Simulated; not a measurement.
# Charge states of F_i in LiF

An F interstitial, placed in a void with 8 neighbours (F_i) in LiF (Fm3̄m), in a supercell of 54 atoms. The total energies were computed with HSE06. Zero on the horizontal axis is the valence edge.

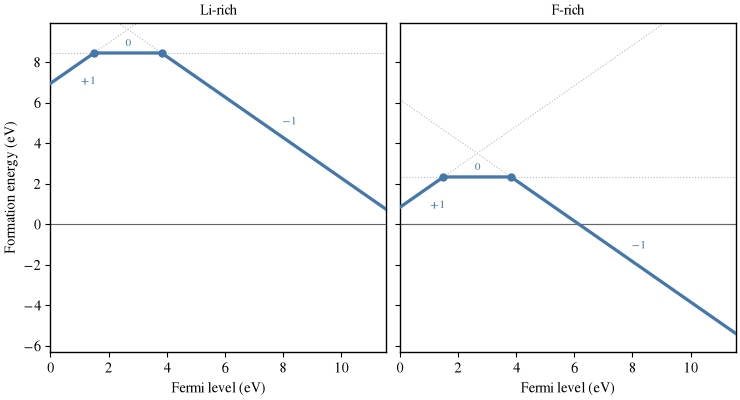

From the valence edge to the conduction edge the lowest charge state goes +1 → 0 → −1. The transition levels are ε(+1/0) = 1.51 eV and ε(0/−1) = 3.83 eV above the valence edge. Going from Li-rich to F-rich conditions lowers all formation energies by 6.12 eV and leaves the transition levels where they are. Dotted lines continue the other charge states. Under F-rich conditions the energy falls below zero for some positions of the Fermi level, where the crystal would take up the defect by itself. Compounds other than the host aren't considered in these limits. Charge states from +1 to −1 were run. Only this site was run; in some charge states another one may be lower. Charged states carry corrections for the periodic images and the potential's zero, of up to 0.51 eV. The gap is 11.55 eV in HSE06; for gaps this wide it too falls short as a rule.

Measured cost of this study's runs, whether or not they are used above, all on 4 threads of Arm Neoverse V1, shared host:

| run | level | formula | atoms | charge | k-mesh | cutoff | runs | wall time |
| --- | --- | --- | --- | --- | --- | --- | --- | --- |
| relaxation of atoms, from a saved state | HSE06 | Li27F28 | 55 | -1 | 1×1×1 | 420 eV | 1 | 48 s |
| relaxation of atoms, from a saved state | HSE06, spin-polarised | Li27F28 | 55 | 0 | 1×1×1 | 420 eV | 1 | 4.4 min |
| relaxation of atoms, from a saved state | HSE06 | Li27F28 | 55 | +1 | 1×1×1 | 420 eV | 1 | 5.8 min |
| SCF, from a saved state | HSE06 | Li27F28 | 55 | -1 | 1×1×1 | 420 eV | 2 | 28 to 65 s each |
| SCF and fields at the nuclei, from a saved state | HSE06, spin-polarised | Li27F28 | 55 | 0 | 1×1×1 | 420 eV | 1 | 71 s |
| SCF, from a saved state | HSE06 | Li27F28 | 55 | +1 | 1×1×1 | 420 eV | 2 | 21 to 97 s each |
| SCF and bands | HSE06 | LiF | 2 | 0 | 3×3×3 | 420 eV | 2 | 8.6 s to 2.4 min each |
| SCF, from a saved state | HSE06, spin-polarised | Li27F28 | 55 | 0 | 1×1×1 | 420 eV | 1 | 3.5 min |
| place-levels (post-processing) | HSE06 | Li27F28 | 55 | 0 | – | – | 1 | 0.18 s |

Each time is that of one step. Some steps read the files of earlier runs, which need not all be listed here.
